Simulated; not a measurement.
# OsO₄: crystal structure

OsO₄ in the monoclinic space group C2, a = 9.234 Å, b = 4.920 Å, c = 4.947 Å and β = 122.2°. This is the relaxed structure, by PBEsol.

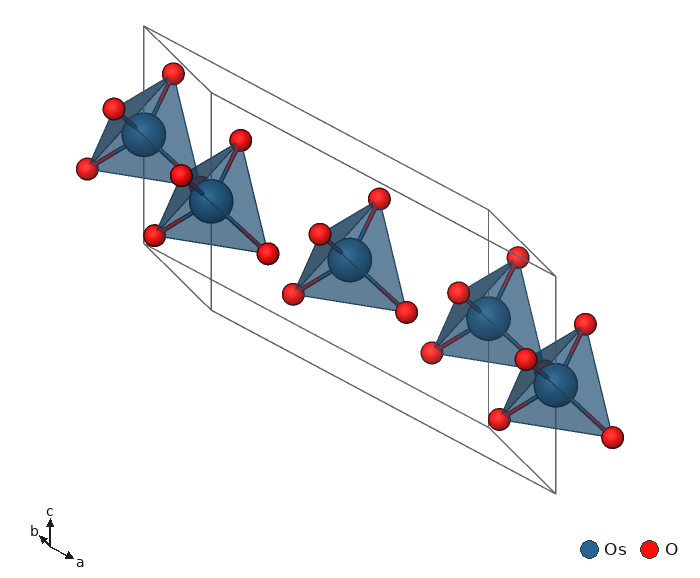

The Os atoms sit inside the shaded polyhedra. The frame is the conventional cell. Atoms beyond the cell are drawn where they complete the neighbours of those inside.

Around each Os lie four O, at the corners of a regular tetrahedron, 1.70 Å away. No two OsO₄ tetrahedra have an atom in common. Each O is bound to one Os. The bonds drawn end within small groups of atoms, which aren't bound to one another.

With 2 formula units in a cell of 190.1 Å³ the density is 4.44 g/cm³. Whether OsO₄ takes this structure at room conditions isn't tested here.

The run (cell relaxation, PBEsol, OsO4, 5 atoms, k-mesh 7×7×6, cutoff 420 eV) took 5.1 min on 1 thread of Arm Neoverse V1, shared host.
